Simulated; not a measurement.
# SiH (doublet): trial inputs and their diagnosis at distance Si1–H2 = 1.860 Å

2 inputs are run for SiH (doublet) as typed; the log has to tell whether the result can be used and what must change.

Program: an electronic-structure code, Gaussian basis. Level of theory: the settings change from run to run. These are calculated values, not measurements.

22 further runs of the same task are left out: 1 for a known fault of the program, 19 that didn't finish, 2 set aside as unsound or not needed.

### Step 1. The geometry

The geometry derives from a PBE0/def2-TZVP stationary point (not a proven minimum). One bond is set to the value named and the two fragments are kept rigid.

2 atoms, charge 0, spin multiplicity 2.

Atoms are counted from 1 here; the program's logs count them from 0.

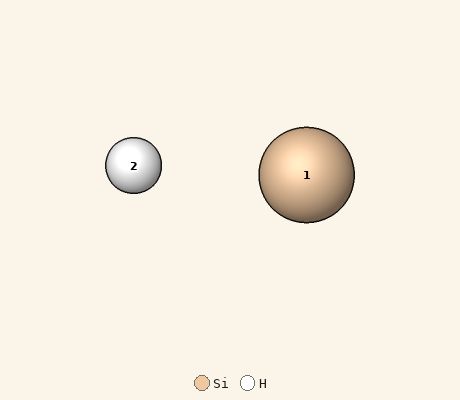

The structure; silicon light orange, hydrogen white; atoms are numbered from 1 in the order of the file.

Geometry (Å):

```xyz
2
charge 0, multiplicity 2
Si    0.0000    0.0000    0.0000
H     0.0000    0.0000    1.8600
```

### Step 2. Try 1

in.yaml reads:

```yaml
crystal:
  periodic: [false, false, false]
  atoms:
    - {symbol: Si, position_ang: [0.000000, 0.000000, 0.000000]}
    - {symbol: H, position_ang: [0.000000, 0.000000, 1.860000]}
basis:
  gaussian: {orbitals: def2-mTZVP}
magnetization: {spin_polarized: true, initial_magnetization: 2}
correlation: {method: ccsdt, electrons: valence}
```

The run is started by

```bash
> dft run in.yaml --threads 1 --pin off --events-out ev --progress --plain --max-ram 2393MiB
```

The log of the run:

```text
Error: a molecule whose nuclei and cores have a total charge of 15 cannot have a net charge of 0 together with 2 unpaired electrons
```

Run time: 0.03 s. Hardware: 1 thread of Arm Neoverse V2, shared host.

**Diagnosis.** The run was refused. The number of unpaired electrons doesn't fit the electron count. Fix: make charge and initial_magnetization agree.

### Step 3. Try 2

in.yaml reads:

```yaml
crystal:
  periodic: [false, false, false]
  atoms:
    - {symbol: Si, position_ang: [0.000000, 0.000000, 0.000000]}
    - {symbol: H, position_ang: [0.000000, 0.000000, 3.514842]}
basis:
  gaussian: {orbitals: cc-pVTZ-DK}
magnetization: {spin_polarized: true, initial_magnetization: 1}
correlation: {method: ccsdt_q, electrons: valence}
```

Same command.

The log of the run (excerpt; [...] marks lines left out):

```text
Functional definition: HF
  name "HF"
  cite "Fock, Z. Phys. 61, 126 (1930) doi:10.1007/BF01340294"
  parent pbe
[...]
452 factors; integrals over basis functions are off by at most 2.2e-7 eV
[...]
mean field -7890.20566259 eV, -289.9597099268 hartree, gradient 5.5e-6 eV, S^2 1.738155; 18 other end points of the search recorded, 0 dependent functions left out
determinant -7890.20566259 eV, -289.9597099268 hartree, with singles and doubles -7892.28243195 eV, -290.0360297928 hartree
determinant -7890.18031587 eV, -289.9587784520 hartree, with singles and doubles -7892.24317467 eV, -290.0345871145 hartree
determinant -7889.92949951 eV, -289.9495611206 hartree, with singles and doubles -7891.96580617 eV, -290.0243940104 hartree
determinant -7889.90035942 eV, -289.9484902422 hartree, with singles and doubles -7891.91808462 eV, -290.0226402754 hartree
[...]
determinant -7889.90035942 eV, -289.9484902422 hartree, with singles and doubles -7891.90035566 eV, -290.0219887484 hartree
determinant -7889.82980098 eV, -289.9458972673 hartree, with singles and doubles -7891.84054463 eV, -290.0197907335 hartree
determinant -7887.70161788 eV, -289.8676879810 hartree, with singles and doubles -7891.61740156 eV, -290.0115903770 hartree
5 core orbitals not correlated: weight in the atoms' cores, before any rotation towards them, 1.000 or more for the frozen orbitals, at most 0.000 for the correlated occupied ones
reference -7890.20566259 eV, -289.9597099268 hartree; 3, 2 occupied and 40, 41 virtual orbitals, 452 factors
second order -1.54461740 eV of doubles, -0.00000000 eV of singles
cycle   1  -1.88581742 eV  change   -3.4e-1 eV  update   6.0e-2
[...]
cycle  41  -2.16996498 eV  change    3.7e-7 eV  update   6.1e-7
perturbative correction -0.00954090 eV, -0.0003506215 hartree
Total energy: -7892.38516847 eV, -290.0398052905 hartree
Relativity: scalar
```

It took 15 s on 1 thread of Arm Neoverse V2, shared host.

Diagnosis: The run converged, which proves nothing about the input. The coordinates are scaled by the bohr-ångström factor. The shortest distance is 3.51 Å, against 1.86 Å in the geometry of step 1. Its energy belongs to another geometry. Cure: restore the coordinates in ångström.

### Step 4. How the runs ended

| try | level | ended | cause | time |
| --- | --- | --- | --- | --- |
| 1 | CCSDT on UHF/def2-mTZVP | refused | the number of unpaired electrons doesn't fit the electron count | 0.03 s |
| 2 | CCSDT(Q) on UHF/cc-pVTZ-DK | converged | the coordinates are scaled by the bohr-ångström factor | 15 s |

1 refused, 1 converged. The input that converges on a wrong geometry or spin is the dangerous one: no error points at it, so geometry and ⟨S²⟩ have to be checked.
